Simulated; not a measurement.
# MgO (Fm-3m): V_O-V_O (F2 centre), q = 0, part 2 of 2

Aim: the structure, spin and electronic states of V_O-V_O (F2 centre) in MgO (Fm-3m) with charge 0. The model is a cell of 64 host atoms with 2 O taken out.

Plane-wave PAW DFT, PBE; relaxation and single points of a defect supercell.

So far: Starting point; Geometry, PBE.

## Step 3: Levels and charges at this geometry

Level of this step: plane-wave PAW DFT, PBE; single point of a neutral defect supercell on the structure relaxed with PBE.

This run also reports how far each state near the gap is spread.

q0.point/input.yaml

```yaml
crystal:
  checkpoint: "../q0.relax_smeared.run"
  host: checkpoint
basis:
  ecutwfc: 420
  xc_grid: 2
hamiltonian:
  xc: pbe
kpoints:
  mp_grid: { grid: [1, 1, 1] }
scf:
  occupations: { method: fermi_dirac, width: 0.01 }
  max_iter: 80
output:
  forces: true
  eigenvalues: true
  charged_corrections:
    epsilon: 3.24
    static_epsilon: 11.19
    defect_position: [0.25, 0.375, 0.375]
  eigenstates: { localisation: true }
  populations: true
  band_densities: [{ bands: [v1, v1] }, { bands: [c1, c1] }]
  write_density: true
  write_potential: true
  volumetric_format: npy
  elf: true
checkpoint:
  read: "../q0.relax_smeared.run"
  write: "../q0.point.run"
  compress: false
  write_wavefunctions: false
  write_every: 100000
```

Run with:

```bash
$ dft run input.yaml --threads 4 --pin off --max-ram 9420MiB --backend cpu --events-out ev --progress --plain --runs-dir out
```

Numbers of over 12 decimals in the logs are rounded to 6 here.

What it wrote:

```text
[...]
Warning: at least one further symmetry operation maps every atom of the structure, as the run holds it, onto an atom to within 1.71e-5 (fractional), and is not used: to satisfy it, and what else the atoms miss by up to 2.00e-5, twice [...]
crystal.checkpoint: the structure is that of <dir>, a `relax` run, at its step 5: its result, under pbe at a charge of 0 e; 62 atoms read, 0 with a starting moment; crystal.structure_sha256 for this input is
[...]
Crystal: 62 atoms, lattice volume = 615.728 Å³
Basis set: ecut = 420 eV, 12053 PW (Γ), exchange–correlation on 120×120×120 points (8 copies of the dense FFT grid, shifted against one another)
Bands: 312, of which v1, the nominal top of the filled ones, is band 250 counted from 1 (249 counted from 0)
Symmetry: 1 space group operations
[...]
k-points: 1
[...]
Stability of the state it starts from, as read at its close in the unpolarized treatment: not read negative (Ritz values of 1 − χ₀K, real part plus size of imaginary part, from 0.96 to 1.3, by its mixing steps under no symmetry)
[...]
SCF iter   1: F=—  HF=-78669.221351 eV  |F-HF|=—  |Δ(HF+E_count)|=         —  Δρ=6.27e-7  dr2=1.63e-9  ethr=1.03e-12  ⟨swp⟩=3.0  Hψ=761  notcnv=0
[...]
SCF iter   2: F=-78669.221351 eV  HF=-78669.221351 eV  |F-HF|=0.00e0  |Δ(HF+E_count)|=    0.00e0  Δρ=2.72e-7  dr2=3.89e-10  ethr=1.00e-12  ⟨swp⟩=5.0  Hψ=1314  notcnv=0
SCF 1 converged in 2 iterations: F = -78669.221351 eV  dr2 = 3.89e-10
[...]
SCF converged after 2 iterations
Free energy (F): -78669.221351 eV
[...]
Internal energy: -78669.221351 eV  (E = F + TS)
E sigma→0 (E₀):  -78669.221351 eV
Fermi energy:    11.491389 eV
[...]
--- Forces (eV/Å), atoms counted from 1 ---
  atom   1  Mg     0.00002513     0.00006662     0.00008534
  atom   2  Mg     0.00072938    -0.00002710     0.00040844
  [... 8 atoms left out ...]
  atom  11  Mg     0.00008741     0.00079089    -0.00085089
  [... 1 atom left out ...]
  atom  13  O      0.00011138    -0.00031553     0.00047590
  [... 4 atoms left out ...]
  atom  18  Mg     0.00020129    -0.00044213     0.00096699
  [... 1 atom left out ...]
  atom  20  O     -0.00054341     0.00015447    -0.00057985
  [... 3 atoms left out ...]
  atom  24  Mg     0.00027444    -0.00003548    -0.00006954
  [... 7 atoms left out ...]
  atom  32  Mg    -0.00031218    -0.00000024     0.00065378
  [... 11 atoms left out ...]
  atom  44  O      0.00047077     0.00001361     0.00069386
  [... 6 atoms left out ...]
  atom  51  O     -0.00018842    -0.00000425     0.00026971
  [... 3 atoms left out ...]
  atom  55  Mg    -0.00030879    -0.00017840    -0.00030237
  [... 7 atoms left out ...]
  max |Σ_I F_I| component: 3.64e-4 eV/Å
--- Band table (eV) ---
[...]
--- Löwdin populations: 62 sites ---
  site symbol       q [e]
     0     Mg      8.4715
     1     Mg      8.6151
  [... 8 atoms left out ...]
    10     Mg      8.7173
  [... 1 atom left out ...]
    12      O      7.3933
  [... 4 atoms left out ...]
    17     Mg      8.7174
  [... 1 atom left out ...]
    19      O      7.3933
  [... 3 atoms left out ...]
    23     Mg      8.6151
  [... 7 atoms left out ...]
    31     Mg      8.6151
  [... 11 atoms left out ...]
    43      O      7.3933
  [... 6 atoms left out ...]
    50      O      7.3933
  [... 3 atoms left out ...]
    54     Mg      8.6151
  [... 7 atoms left out ...]
  spilling = 0.011070 (of n_electrons = 500.000000)
--- Band densities, each state counted as filled ---
  window                                       electrons  max residual (eV)  cut levels
  bands: [v1, v1]                               2.000000             1.5e-9           0
  bands: [c1, c1]                               2.000000             4.5e-6           0
```

Run time: 3.7 s. Hardware: 4 threads of Arm Neoverse V1, shared host; peak memory 0.8 GiB.

From eigenstates.tsv, first k-point; energies on the run's zero. The participation number counts the atoms that a state is spread over, of 62; bands count from 0.

```csv
spin,band,energy (eV),occupation,participation,largest share on,share
both,244,6.919,2.00,18.9,O43,0.09
both,245,7.424,2.00,31.2,O12,0.04
both,246,7.424,2.00,31.0,O21,0.05
both,247,7.450,2.00,32.2,O45,0.04
both,248,9.139,2.00,16.8,Mg11,0.14
both,249,10.442,2.00,17.5,Mg11,0.09
both,250,12.541,0.00,44.4,Mg11,0.07
both,251,13.651,0.00,24.5,Mg3,0.07
both,252,13.718,0.00,21.8,Mg2,0.09
both,253,13.930,0.00,18.6,Mg11,0.13
both,254,14.268,0.00,25.1,Mg11,0.07
```

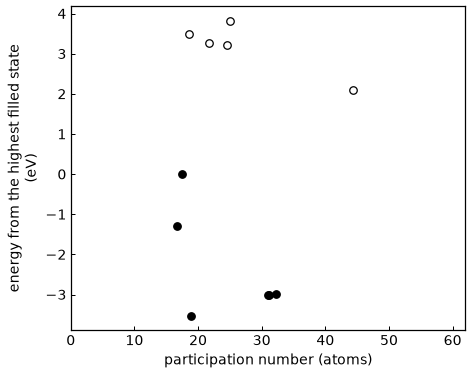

States next to the filling edge at the first k-point: energy against spread. Filled marks are occupied, open marks empty.

Under PBE at the zone centre alone, the highest filled state is spread over 17 of 62 atoms, and the lowest empty one, 2.10 eV above it, is spread over 44 of 62 atoms.

Valence electrons by atom (Löwdin), nearest atoms first, with the excess over far atoms of the same element, which can also hold differences between inequivalent host sites (the log counts sites from 0):

```csv
atom,distance from the centre (Å),electrons,excess
Mg18,1.52,8.717,0.247
Mg11,1.54,8.717,0.247
O51,2.61,7.393,0.005
O20,2.61,7.393,0.005
O44,2.61,7.393,0.005
O13,2.61,7.393,0.005
Mg55,2.62,8.615,0.144
Mg32,2.62,8.615,0.144
```

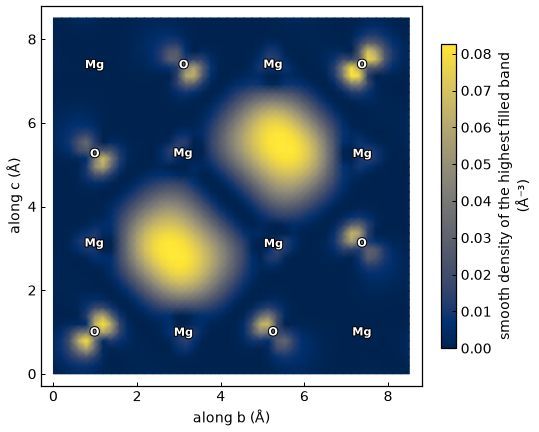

Smooth density of the highest filled band in the bc plane at fractional x = 0.250, through the centre, with atoms of Mg and O within 0.45 Å of it.

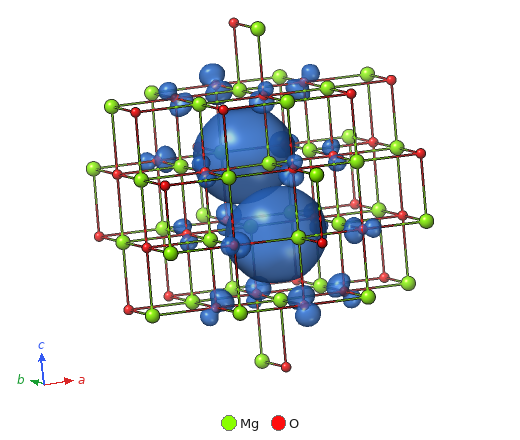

Surface of smooth density of the highest filled band = 0.017 Å⁻³, which holds about 70 % of the integral of its size. Atoms within 5.5 Å of the centre are drawn.

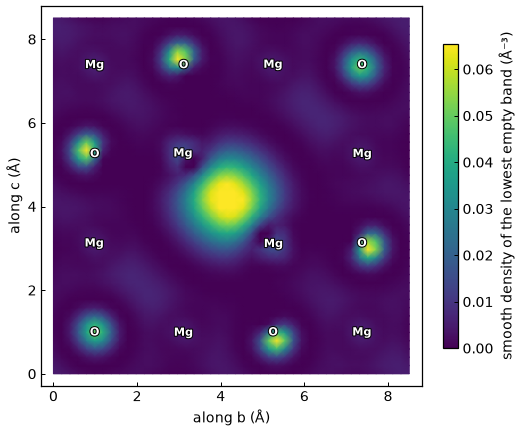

Smooth density of the lowest empty band in the bc plane at fractional x = 0.250, through the centre, with atoms of Mg and O within 0.45 Å of it.

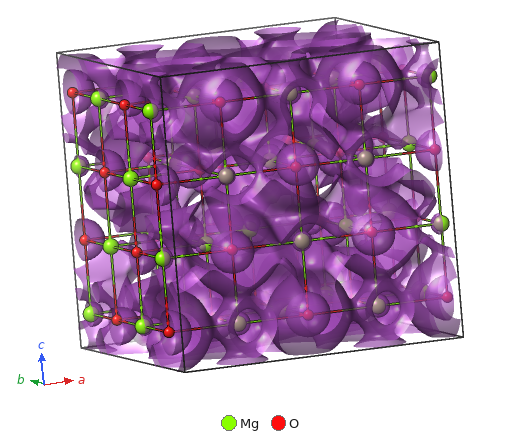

Surface of smooth density of the lowest empty band = 0.0031 Å⁻³, which holds about 70 % of the integral of its size.

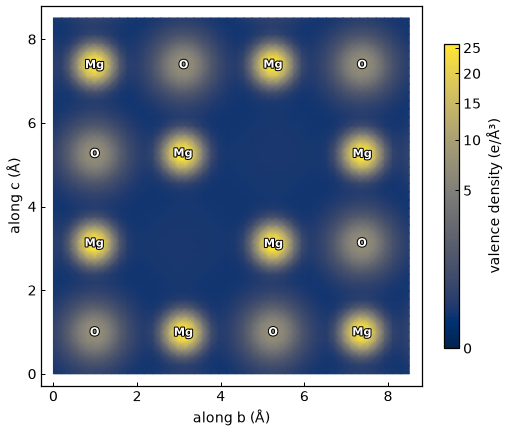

Valence density in the bc plane at fractional x = 0.250, through the centre, with atoms of Mg and O within 0.45 Å of it. It is the smooth field of the valence electrons, not physical close to the nuclei. The colour scale is stretched toward low values.

From the caveats of place-levels on the PBE run of this state at the zone centre alone, each cut to its opening words:

- charge 0: its only k-point is the zone centre, where a defect's energies can be off by tenths of an eV or more

## Step 4: Results

```yaml
charge: 0
total_moment: none, the run has no spin polarisation
energy_gained_in_the_first_finished_relaxation_of_this_state_as_set_up: 0.83 eV, from the randomly displaced start
largest_displacement_from_the_ideal_sites: 0.03 Å
atoms_nearest_to_the_centre: Mg 1.52, Mg 1.54, O 2.61, O 2.61, O 2.61, O 2.61, Mg 2.62, Mg 2.62, Mg 2.62, Mg 2.62 Å
highest_filled_state_at_the_first_k_point: spread over 17 of 62 atoms
lowest_empty_state_at_the_first_k_point: 2.10 eV above it, spread over 44 of 62 atoms
```

What this shows: At charge 0 the cell relaxes by 0.83 eV from its start (a figure that depends in part on that start) in its first finished relaxation; after the last one (PBE) atoms stand up to 0.03 Å from the ideal sites; at the first k-point the highest filled state is spread over 17 of 62 atoms and the lowest empty one lies 2.10 eV above it. place-levels (PBE) holds charge 0 at 0 μB (lowest) and 2 μB (1.85 eV over the lowest). The energy fell by 0.832 eV from the randomly displaced start; against the sites as typed, Mg11 ends farthest off, by 0.03 Å, once the mean shift is taken out. Limits: sampling at the zone centre alone can move energies of charged and open-shell states by tenths of an eV or more in cells of this size; the images are only 8.5 Å apart; PBE makes the gap too small and tends to spread out bound carriers.

[Logs are printed without paths, hosts, clocks, repeated set-up lines and the standing remarks that a program may print on its own settings, such as how far it seeks lower states.]

[Hosts, paths, dates, database ids (printed as entryN), source tags and the programs' standing remarks are cut or masked in the printed files.]

[A defect's name tells the site on which it was built; relaxed atoms can leave that site.]

[For some hosts the program warned that the k-mesh of the response run may be too coarse for force constants and the static dielectric constant; such warnings are not shown here.]
